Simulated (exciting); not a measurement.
# X-ray absorption near the F K edge of YOF: the core exciton

YOF, tetragonal, space group P4/nmm (No. 129); a = 3.832 Å and c = 5.447 Å. The absorbing F atom has four Y at 2.48 Å, four F at 2.71 Å and two O at 2.72 Å as nearest neighbours. The all-electron program exciting solved the Bethe–Salpeter equation for the F K edge on LDA bands, with 38 empty bands on 4 × 4 × 2 k-points and a Lorentzian half width of 0.45 eV. The legend names which part of the interaction between the excited electron and the core hole is kept.

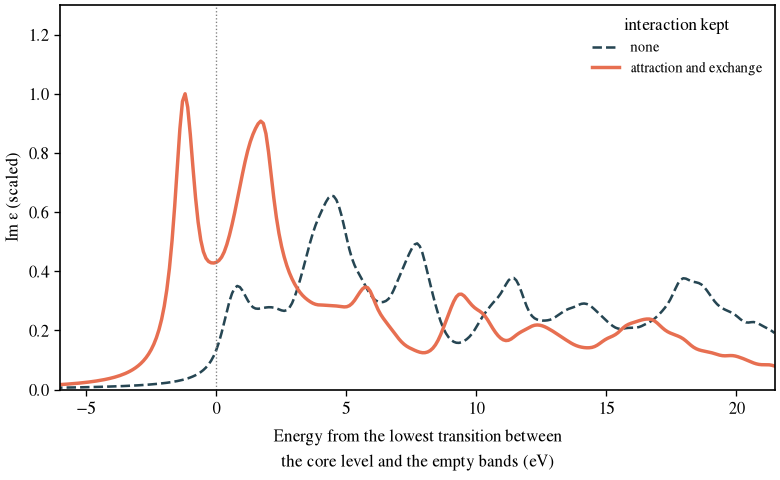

In the range drawn the curve without any interaction is highest at 4.5 eV, the one with the full interaction at −1.2 eV. Of the absorption drawn, the part below 3 eV rises from 15 to 48 %: the attraction between the electron and the hole moves weight down. The maximum at −1.2 eV lies under the onset: there the electron is bound to the core hole. On 32 k-points such energies aren't converged. Leaving out the exchange part of the interaction changes the curve by at most 5 % of its height. Fine structure above the first lines is partly a ripple of the mesh. The computed onset is no measured edge energy, so only energy differences are shown. The structure is taken as given: this run doesn't tell whether it is the form that the compound takes at room conditions.

Wall times in the study that this comes from, which may hold more runs than are used here (exciting, LDA, LAPW, YOF, 6 atoms), on shared hosts:

| run | k-mesh | empty bands | hardware | runs | wall time |
| --- | --- | --- | --- | --- | --- |
| SCF | 4×4×3 | – | 2 MPI ranks of Arm Neoverse V2 | 2 | 88 s to 1.9 min each |
| core-level BSE | 4×4×2 | 38 | 2 MPI ranks of Arm Neoverse V2 | 1 | 20 min |
| independent-particle core spectrum, from stored matrix elements | 4×4×2 | 38 | 2 threads of Arm Neoverse V2 | 1 | 1.5 s |
| core-level BSE without exchange, from stored matrix elements | 4×4×2 | 38 | 2 threads of Arm Neoverse V2 | 1 | 15 s |

Each time is that of one step. Some steps read the files of earlier runs, which need not all be listed here.
